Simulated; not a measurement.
# Ga$_{13}$Sb$_{11}$F$_{6}$: single-point calculation

Ga$_{13}$Sb$_{11}$F$_{6}$ (Ga13Sb11 zinc blende off rod), multiplicity 3, computed with UKS PBE-D4/def2-SVP.

The geometry comes from this level: PBE-D4/def2-SVP.

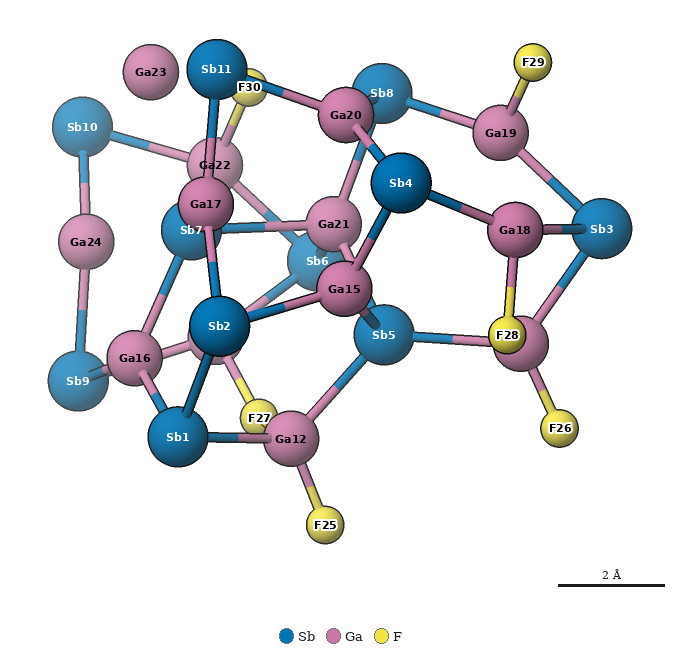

*The structure as given in the input (ball-and-stick view, seen at a tilt; atoms are numbered from 1 in the order of the input). Sticks mark near contacts.*

Bond lengths as drawn: F–Ga 1.78 to 2.03 Å, Ga–Sb 2.55 to 2.79 Å and Sb–Sb 2.88 Å.

**Input file**
```yaml
crystal:
  periodic: [false, false, false]
  atoms:
    - {symbol: Sb, position_ang: [-0.893751, -4.388182, 1.077628]}
    - {symbol: Sb, position_ang: [1.280344, -3.904466, -0.745160]}
    - {symbol: Sb, position_ang: [-1.455467, 2.390086, -4.825805]}
    - {symbol: Sb, position_ang: [2.239887, -0.919311, -3.839668]}
    - {symbol: Sb, position_ang: [-1.630426, -0.421622, -1.163362]}
    - {symbol: Sb, position_ang: [-1.856903, 2.420802, 2.228188]}
    - {symbol: Sb, position_ang: [1.099896, -0.468044, 2.047114]}
    - {symbol: Sb, position_ang: [1.570128, 2.960548, -0.749919]}
    - {symbol: Sb, position_ang: [-1.336011, -1.773261, 5.241537]}
    - {symbol: Sb, position_ang: [1.805324, 2.088301, 5.813005]}
    - {symbol: Sb, position_ang: [4.515180, -0.067952, -0.069683]}
    - {symbol: Ga, position_ang: [-2.535174, -2.364079, 0.388994]}
    - {symbol: Ga, position_ang: [-2.562218, 0.341304, -3.524821]}
    - {symbol: Ga, position_ang: [-1.718761, -0.054773, 3.142566]}
    - {symbol: Ga, position_ang: [0.452797, -1.757765, -2.057550]}
    - {symbol: Ga, position_ang: [-0.305084, -2.574864, 2.890022]}
    - {symbol: Ga, position_ang: [2.600218, -1.762532, 0.173857]}
    - {symbol: Ga, position_ang: [0.125401, 0.295548, -4.788694]}
    - {symbol: Ga, position_ang: [0.562882, 2.869573, -3.142450]}
    - {symbol: Ga, position_ang: [2.695673, 0.755791, -1.758238]}
    - {symbol: Ga, position_ang: [-0.216483, 1.295100, 0.339742]}
    - {symbol: Ga, position_ang: [0.437261, 2.515165, 3.579722]}
    - {symbol: Ga, position_ang: [3.479260, 1.411293, 2.917235]}
    - {symbol: Ga, position_ang: [0.665068, -0.054655, 5.040596]}
    - {symbol: F, position_ang: [-4.225915, -2.871247, 0.133374]}
    - {symbol: F, position_ang: [-4.223650, -0.166220, -3.905800]}
    - {symbol: F, position_ang: [-2.846020, -1.195158, 2.005076]}
    - {symbol: F, position_ang: [-1.407252, -0.968495, -4.559565]}
    - {symbol: F, position_ang: [1.859687, 3.287369, -4.331422]}
    - {symbol: F, position_ang: [1.814711, 3.059748, 2.388381]}
basis:
  gaussian: {orbitals: def2-SVP, fitting: {mean_field: def2-universal-jkfit}, initial_orbitals: start.molden}
magnetization: {spin_polarized: true, initial_magnetization: 2}
hamiltonian: {xc: pbe, dispersion: d4}
scf: {omitted_lower_state_checks: [starts]}
output: {orbitals: {seedname: orbitals}}
```

Hardware: 11 CPU threads, shared host.

Command:
```bash
dft run in.yaml --threads 11 --pin off --events-out ev --progress --plain --max-ram 110592MiB --backend cuda --devices 0, --max-vram 75GiB
```

**What the program printed**
```
Functional definition: PBE
  name "PBE"
  cite "Perdew, Burke & Ernzerhof, Phys. Rev. Lett. 77, 3865 (1996) doi:10.1103/PhysRevLett.77.3865"
  parent pbe
  parameter kappa = 0.804
  parameter beta = 0.06672455060314922
  exchange = pbe_x(kappa = kappa, mu = beta*pi^2/3)
  correlation = pbe_c(beta = beta)
these checks for a lower state are left out or cut short: starts
6318 factors; integrals over basis functions are off by at most 8.7e-2 eV
mean field evaluation 1: about -768942.3594 eV, gradient 1.5e1 eV
mean field evaluation 2: about -768943.4931 eV, gradient 1.1e0 eV
mean field evaluation 4: about -768943.5261 eV, gradient 1.2e-1 eV
mean field evaluation 8: about -768943.5267 eV, gradient 4.8e-5 eV
mean field evaluation 16: about -768943.5267 eV, gradient 5.7e-6 eV
mean field -768943.52672415 eV, -28258.1533984700 hartree, gradient 5.7e-6 eV, S^2 2.007989; 0 other end points of the search recorded, 0 dependent functions left out
reference -768943.52680507 eV, -28258.1534014438 hartree; 356, 354 occupied and 430, 432 virtual orbitals, 6318 factors
Total energy: -768948.50519783 eV, -28258.3363540035 hartree
Checks for a lower state left out: starts
```

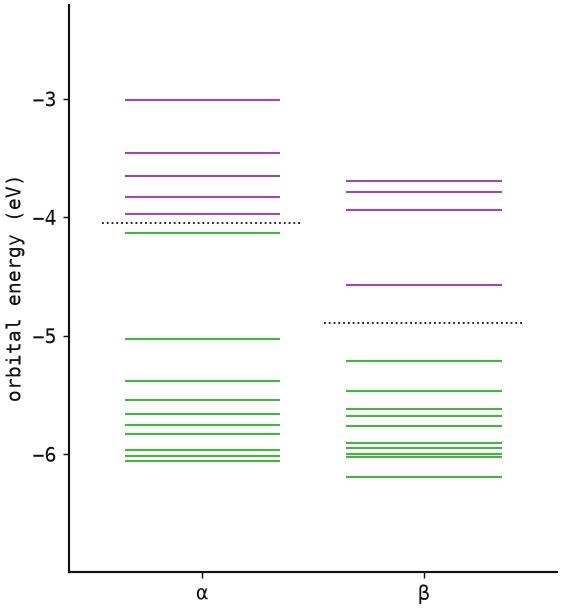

*Orbital energies near the frontier for α and β spins; the dotted line parts filled from empty levels, and levels within 0.02 eV of each other stand side by side.*

α: highest filled −4.13 eV, lowest empty −3.97 eV, 0.16 eV apart; β: highest filled −5.21 eV, lowest empty −4.57 eV, 0.64 eV apart.

**Results in brief**

```tsv
quantity	value
outcome	converged
total energy	−768948.5052 eV
mean-field energy	−768943.5268 eV
dispersion energy	−4.9784 eV
⟨S²⟩	2.008
SCF solution under orbital rotations	stable
HOMO (either spin)	−4.13 eV
LUMO (either spin)	−4.57 eV
wall time	8 s (CPU time 25 s)
peak memory	1.6 GiB
```

Hardware: one NVIDIA H100 GPU, with 11 threads of AMD EPYC 7R13. The machine was shared, and the program was a development build.
